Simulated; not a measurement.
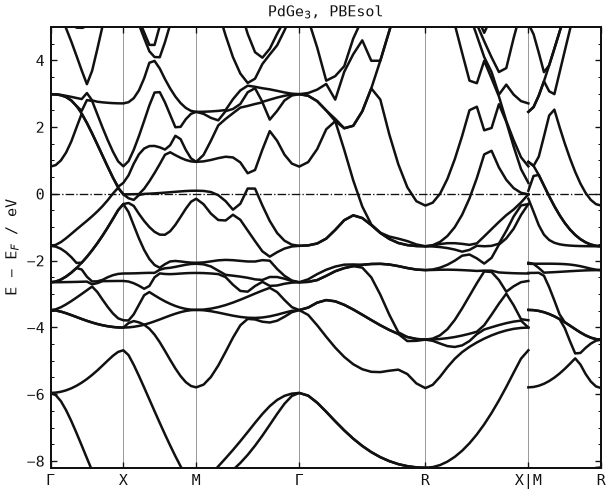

Band structure. Energies are counted from the Fermi level.

Question: Which Bravais lattice do the labels of the path belong to?

Answer: A simple cubic lattice: the path Γ–X–M–Γ–R–X|M–R runs through the special points of its Brillouin zone.

Calculation on PdGe₃, space group Pm-3m (No. 221), 4 atoms in the cell; cubic a = 4.142 Å.

Computed with an electronic-structure code: PBEsol, built-in PAW, no spin polarisation, no spin-orbit coupling, 7×7×7 k mesh, 420 eV cutoff, Fermi-Dirac smearing of 0.05 eV.

Question: Metal, semiconductor or insulator?

Answer: A metal: bands cross the Fermi level along this path.

Question: Which levels at M lie nearest to the Fermi level?

Answer: At M the nearest levels lie 0.15 eV below and 0.09 eV above the Fermi level.

The PAW data sets were made with another functional. The cell is at −5 GPa in this functional. The cell comes from a database of computed structures, and whether it is the stable form of this composition wasn't checked. Bands are joined in order of energy, so crossings between the computed points show as kinks or gaps.

Timing: the PBEsol band structure behind this (4 atoms in its input) took 3.1 s (wall time) on 2 threads of Intel Xeon 6975P-C (Granite Rapids), with a peak memory of 0.44 GiB. The command was `dft run input.yaml --threads 2 --pin off --max-ram 5632MiB --backend cpu --events-out ev --progress --plain --runs-dir out`. The host was shared, and the program was a development build.
